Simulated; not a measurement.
# C on the N site in Si₃N₄: how the atoms around it move

C on the N site in Si₃N₄, a crystal with space group P6₃/m: charge state +1, in a supercell of 126 atoms whose total spin moment was set to 2 μB. The atoms were relaxed with PBEsol.

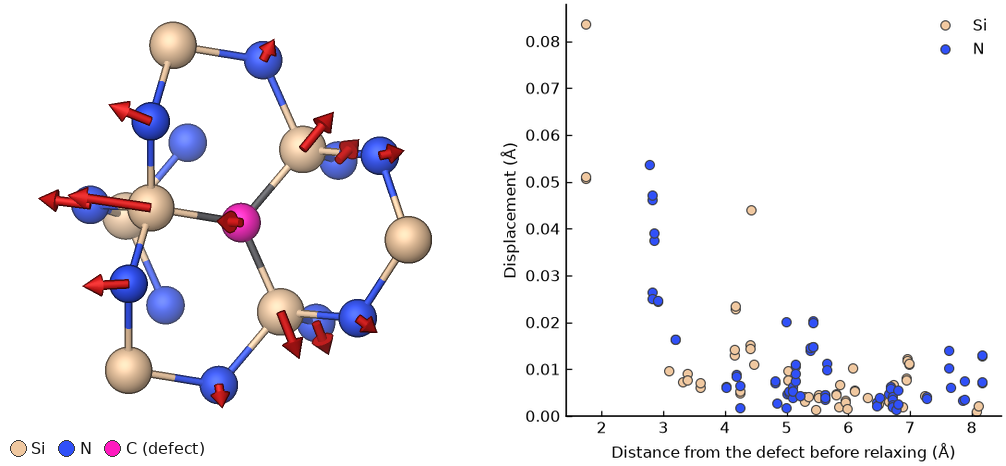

Left: the surroundings of the defect before relaxing, with arrows 18 times as long as the displacements. Right: how far each other atom moves.

The nearest neighbours of the C atom are three Si. Their distance from it grows from 1.74 to 1.80 Å on average. The largest displacement of another atom is 0.08 Å; beyond 4.4 Å, half the shortest distance between a defect and its periodic image, no atom moves by more than 0.05 Å.

Measured cost: 3.6 min on 8 threads of Arm Neoverse V2, shared host (relaxation of atoms, PBEsol, spin-polarised, Si54CN71, 126 atoms, charge +1, k-mesh 1×1×1, cutoff 420 eV).
